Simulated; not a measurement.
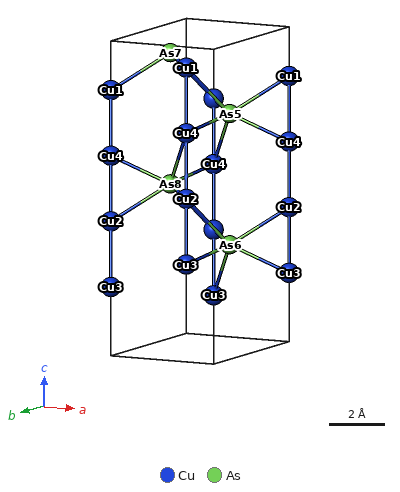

The structure as given in the input (ball-and-stick view of the cell of the calculation, set on other vectors, seen at an oblique angle; atoms are numbered from 1 in the order of the input). Near neighbours in the crystal (not all of them lie inside the picture): Cu has 6 As at 2.56 Å and 1 Cu at 2.50 Å; Cu has 6 As at 2.56 Å and 2 Cu at 2.50 Å; Cu has 3 As at 2.56 Å and 1 Cu at 2.50 Å; As has 6 Cu at 2.56 Å; As has 3 Cu at 2.56 Å.

# Mending a single-point calculation on CuAs

System: CuAs (8 atoms in the cell).
Method of run A: DFT, PBE, plane waves, PAW, no spin polarisation.

The structure derives from a Materials Project entry. Some settings of this run were made unusual or wrong on purpose. Text and figures count atoms from 1; the logs count them from 0 in places.

### Input, run A
```yaml
crystal:
  lattice:
    - [-1.9362182477, -3.3536283796, 0.0]
    - [1.9362182477, -3.3536283796, 0.0]
    - [0.0, 0.0, 12.0111997119]
  atoms:
    - { symbol: Cu, position: [0.0, 0.0, 0.1562791387] }
    - { symbol: Cu, position: [0.0, 0.0, 0.5730235086] }
    - { symbol: Cu, position: [0.0, 0.0, 0.7813956936] }
    - { symbol: Cu, position: [0.0, 0.0, 0.3646513237] }
    - { symbol: As, position: [0.3333333333, 0.3333333333, 0.2604652312] }
    - { symbol: As, position: [0.3333333333, 0.3333333333, 0.6772096011] }
    - { symbol: As, position: [0.6666666667, 0.6666666667, 0.0520930462] }
    - { symbol: As, position: [0.6666666667, 0.6666666667, 0.4688374162] }
basis:
  ecutwfc: 420
kpoints:
  mp_grid: { grid: [1, 1, 1] }
hamiltonian:
  xc: pbe
scf:
  occupations: { method: gaussian, width: 0.15 }
  max_iter: 100
output:
  forces: true
  eigenvalues: true
  stress: true
```

Command:
```bash
dft run input.yaml --threads 2 --pin off --max-ram 5120MiB --backend cpu --events-out ev --progress --plain --runs-dir out
```

Hardware: 2 threads of Arm Neoverse V1, 24 GiB of memory available, shared host.

### Output, shortened to warnings, some set-up lines, iterations and results (run A)
```
Basis set: ecut = 420 eV, 3077 PW (Γ), exchange–correlation on 54×54×162 points (8 copies of the dense FFT grid, shifted against one another)
Symmetry: 6 space group operations
k-points: 1
Initial density: superposition of atomic densities (neutral atoms: chi_scale 0, normalization atom), corrected by the library's trained network
[...]
SCF iter   1: F=—  HF=-45899.833095 eV  |F-HF|=—  |Δ(HF+E_count)|=         —  Δρ=5.09e-2  dr2=1.56e1  ethr=1.77e-3  ⟨swp⟩=9.0  Hψ=289  notcnv=0  defer=1
SCF iter   2: F=—  HF=-45899.431168 eV  |F-HF|=—  |Δ(HF+E_count)|=   4.02e-1  Δρ=5.29e-2  dr2=1.02e1  ethr=1.77e-3  ⟨swp⟩=2.0  Hψ=133  notcnv=0  defer=5
SCF iter   3: F=—  HF=-45899.181217 eV  |F-HF|=—  |Δ(HF+E_count)|=   2.50e-1  Δρ=2.55e-2  dr2=1.45e0  ethr=1.77e-3  ⟨swp⟩=2.0  Hψ=113  notcnv=0  defer=5
SCF iter   4: F=—  HF=-45899.188347 eV  |F-HF|=—  |Δ(HF+E_count)|=   7.13e-3  Δρ=2.65e-2  dr2=1.03e0  ethr=1.07e-3  ⟨swp⟩=2.0  Hψ=160  notcnv=0  defer=5
SCF iter   5: F=—  HF=-45899.141537 eV  |F-HF|=—  |Δ(HF+E_count)|=   4.68e-2  Δρ=2.00e-2  dr2=5.95e-1  ethr=7.60e-4  ⟨swp⟩=2.0  Hψ=104  notcnv=0  defer=5
[... 12 lines ...]
SCF iter  18: F=—  HF=-45899.072246 eV  |F-HF|=—  |Δ(HF+E_count)|=   4.82e-7  Δρ=5.05e-5  dr2=4.02e-6  ethr=9.15e-9  ⟨swp⟩=1.0  Hψ=77  notcnv=0  defer=5
SCF iter  19: F=—  HF=-45899.072246 eV  |F-HF|=—  |Δ(HF+E_count)|=   3.01e-7  Δρ=2.73e-5  dr2=2.12e-6  ethr=2.96e-9  ⟨swp⟩=1.0  Hψ=77  notcnv=0  defer=5
SCF iter  20: F=—  HF=-45899.072245 eV  |F-HF|=—  |Δ(HF+E_count)|=   5.88e-8  Δρ=1.04e-5  dr2=1.75e-7  ethr=1.56e-9  ⟨swp⟩=2.0  Hψ=79  notcnv=0  defer=5
SCF iter  21: F=-45899.072245 eV  HF=-45899.072245 eV  |F-HF|=7.89e-8  |Δ(HF+E_count)|=   1.20e-8  Δρ=5.27e-6  dr2=8.37e-8  ethr=7.35e-11  ⟨swp⟩=11.0  Hψ=315  notcnv=0
SCF 1 converged in 21 iterations: F = -45899.072245 eV  dr2 = 8.37e-8
SCF converged after 21 iterations
Free energy (F): -45899.072245 eV
Harris-Foulkes:  -45899.072245 eV  (|F-HF|=7.89e-8)
Internal energy: -45898.793564 eV  (E = F + TS)
E sigma→0 (E₀):  -45898.932905 eV
Entropy (-TS):   -0.278681 eV (-34.835 meV/atom)
Fermi energy:    11.582159 eV
--- Per-component energies (eV) ---
  E_band       = -2842.338998
  E_kinetic    = 1639.676597
  E_local      = -32976.565322  (includes V_loc(G=0)·N_el)
  E_nonlocal   = -1107.601645
  E_hartree    = 15641.735133
  E_xc         = -671.155392
  E_vxc        = -773.925426  (∫ρ·V_xc dr)
  E_paw        = -14008.135371  (= ΣΔE_a)
  E_vpaw       = -907.422152  (= ΣTr[D̂ρ^β])
  E_aug_tail   = 0.001286  (compensation charges beyond the density's cutoff)
  E_ewald      = -14416.748850
  E_smearing   = -0.278681  (= −TS)
  E_closure    = -0.000000  (closes the sum)
  Σ components = -45899.072245   (vs F -45899.072245, Δ=0.00e0)
--- Forces (eV/Å), atoms counted from 1 ---
  atom   1  Cu     0.00000000     0.00000000    -0.30074091
  atom   2  Cu    -0.00000000     0.00000000     0.04794044
  atom   3  Cu     0.00000000    -0.00000000     1.36522720
  atom   4  Cu     0.00000000     0.00000000    -0.07948183
  atom   5  As     0.00000000     0.00000000     0.07833824
  atom   6  As     0.00000000     0.00000000     0.86780325
  atom   7  As     0.00000000     0.00000000    -1.91818438
  atom   8  As    -0.00000000     0.00000000    -0.06089339
  max |Σ_I F_I| component: 8.62e-6 eV/Å
--- Stress (GPa, compression-positive) ---
       22.456617       0.000000       0.000000
        0.000000      22.456617       0.000000
        0.000000       0.000000      16.041031
  P = ⅓ Tr σ = 20.3181 GPa (203.181 kbar)
```

**What went wrong, and how is the input to be mended?**

This input holds a deliberate fault: one k-point for a small cell (`kpoints.mp_grid.grid`). One point cannot sample the zone of a small cell. The run converged all the same; its numbers are those of the faulty input and shouldn't be used.

A run of the same system that converges differs from this input as follows (lines with − go, lines with + come):
```diff
-  mp_grid: { grid: [1, 1, 1] }
+  mp_grid: { grid: [14, 14, 5] }
-  max_iter: 100
```

### Output, shortened to warnings, some set-up lines, iterations and results (run B)
```
Basis set: ecut = 420 eV, 3077 PW (Γ), exchange–correlation on 54×54×162 points (8 copies of the dense FFT grid, shifted against one another)
Symmetry: 6 space group operations
k-points: 104 of 980 (time reversal used)
Initial density: superposition of atomic densities (neutral atoms: chi_scale 0, normalization atom), corrected by the library's trained network
[...]
SCF iter   1: F=—  HF=-45923.358309 eV  |F-HF|=—  |Δ(HF+E_count)|=         —  Δρ=3.94e-3  dr2=6.62e-2  ethr=1.77e-3  ⟨swp⟩=5.2  Hψ=27730  notcnv=0  defer=57
SCF iter   2: F=—  HF=-45923.354156 eV  |F-HF|=—  |Δ(HF+E_count)|=   4.15e-3  Δρ=2.37e-3  dr2=5.73e-3  ethr=4.86e-5  ⟨swp⟩=2.0  Hψ=11598  notcnv=0  defer=66
SCF iter   3: F=—  HF=-45923.355326 eV  |F-HF|=—  |Δ(HF+E_count)|=   1.17e-3  Δρ=3.39e-3  dr2=1.27e-2  ethr=4.21e-6  ⟨swp⟩=2.0  Hψ=14934  notcnv=0  defer=66
SCF iter   4: F=—  HF=-45923.353333 eV  |F-HF|=—  |Δ(HF+E_count)|=   1.99e-3  Δρ=4.20e-4  dr2=2.29e-4  ethr=4.21e-6  ⟨swp⟩=2.0  Hψ=14608  notcnv=0  defer=66
SCF iter   5: F=—  HF=-45923.353298 eV  |F-HF|=—  |Δ(HF+E_count)|=   3.50e-5  Δρ=2.49e-4  dr2=6.57e-5  ethr=1.68e-7  ⟨swp⟩=2.2  Hψ=14202  notcnv=0  defer=66
SCF iter   6: F=—  HF=-45923.353300 eV  |F-HF|=—  |Δ(HF+E_count)|=   1.40e-6  Δρ=3.72e-5  dr2=3.82e-6  ethr=4.83e-8  ⟨swp⟩=2.0  Hψ=12432  notcnv=0  defer=66
SCF iter   7: F=—  HF=-45923.353300 eV  |F-HF|=—  |Δ(HF+E_count)|=   1.56e-7  Δρ=2.57e-5  dr2=1.09e-6  ethr=2.81e-9  ⟨swp⟩=2.0  Hψ=11873  notcnv=0  defer=66
SCF iter   8: F=—  HF=-45923.353300 eV  |F-HF|=—  |Δ(HF+E_count)|=   1.35e-8  Δρ=1.23e-5  dr2=1.87e-7  ethr=8.03e-10  ⟨swp⟩=2.0  Hψ=10341  notcnv=0  defer=66
SCF iter   9: F=-45923.353300 eV  HF=-45923.353300 eV  |F-HF|=7.71e-9  |Δ(HF+E_count)|=   1.56e-8  Δρ=3.40e-6  dr2=1.56e-8  ethr=7.35e-11  ⟨swp⟩=9.0  Hψ=34317  notcnv=0
SCF 1 converged in 9 iterations: F = -45923.353300 eV  dr2 = 1.56e-8
SCF converged after 9 iterations
Free energy (F): -45923.353300 eV
Harris-Foulkes:  -45923.353300 eV  (|F-HF|=7.71e-9)
Internal energy: -45923.302428 eV  (E = F + TS)
E sigma→0 (E₀):  -45923.327864 eV
Entropy (-TS):   -0.050872 eV (-6.359 meV/atom)
Fermi energy:    10.179681 eV
--- Per-component energies (eV) ---
  E_band       = -2898.973554
  E_kinetic    = 1601.050125
  E_local      = -32927.020966  (includes V_loc(G=0)·N_el)
  E_nonlocal   = -1115.505456
  E_hartree    = 15601.484128
  E_xc         = -669.043190
  E_vxc        = -771.060702  (∫ρ·V_xc dr)
  E_paw        = -13997.519501  (= ΣΔE_a)
  E_vpaw       = -889.400131  (= ΣTr[D̂ρ^β])
  E_aug_tail   = 0.001283  (compensation charges beyond the density's cutoff)
  E_ewald      = -14416.748850
  E_smearing   = -0.050872  (= −TS)
  E_closure    = 0.000000  (closes the sum)
  Σ components = -45923.353300   (vs F -45923.353300, Δ=0.00e0)
--- Forces (eV/Å), atoms counted from 1 ---
  atom   1  Cu     0.00000000     0.00000000    -0.61428265
  atom   2  Cu     0.00000000     0.00000000     0.04985750
  atom   3  Cu     0.00000000    -0.00000000    -0.34653334
  atom   4  Cu     0.00000000     0.00000000     0.13790239
  atom   5  As     0.00000000     0.00000000    -0.42945010
  atom   6  As     0.00000000    -0.00000000     0.63817568
  atom   7  As     0.00000000     0.00000000     0.56293992
  atom   8  As     0.00000000     0.00000000     0.00138411
  max |Σ_I F_I| component: 6.50e-6 eV/Å
--- Stress (GPa, compression-positive) ---
       -3.870655      -0.000000       0.000000
        0.000000      -3.870655       0.000000
       -0.000000       0.000000      -3.364584
  P = ⅓ Tr σ = -3.7020 GPa (-37.020 kbar)
```

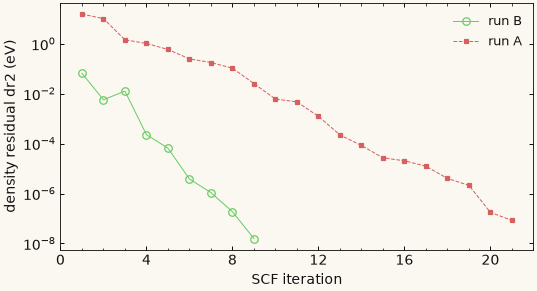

Convergence of the two runs: density residual dr2 against the SCF iteration. Run B takes 9 iterations in all, and run A takes 21.

### The two runs side by side

| quantity | run A | run B |
| --- | --- | --- |
| outcome | converged | converged |
| free energy per atom (eV) | −5737.3840 | −5740.4192 |
| energy per atom, smearing taken to zero (eV) | −5737.3666 | −5740.4160 |
| gap on the mesh (eV) | 0.00 | 0.00 |
| pressure (GPa) | 20.32 | −3.70 |
| largest force (eV/Å) | 1.918 | 0.638 |
| SCF iterations | 21 | 9 |
| irreducible k-points | 1 | 104 |
| plane waves at Γ | 3077 | 3077 |
| wall time (shared host) | 1.9 s | 74 s |

The free energy of run B is 3035.1 meV per atom lower, which comes mainly from the change of mesh; a solver setting shouldn't move a converged energy. The pressure goes from 20.32 to −3.70 GPa. The largest force goes from 1.918 to 0.638 eV/Å. The SCF takes 9 iterations against 21. The irreducible k-points go from 1 to 104.
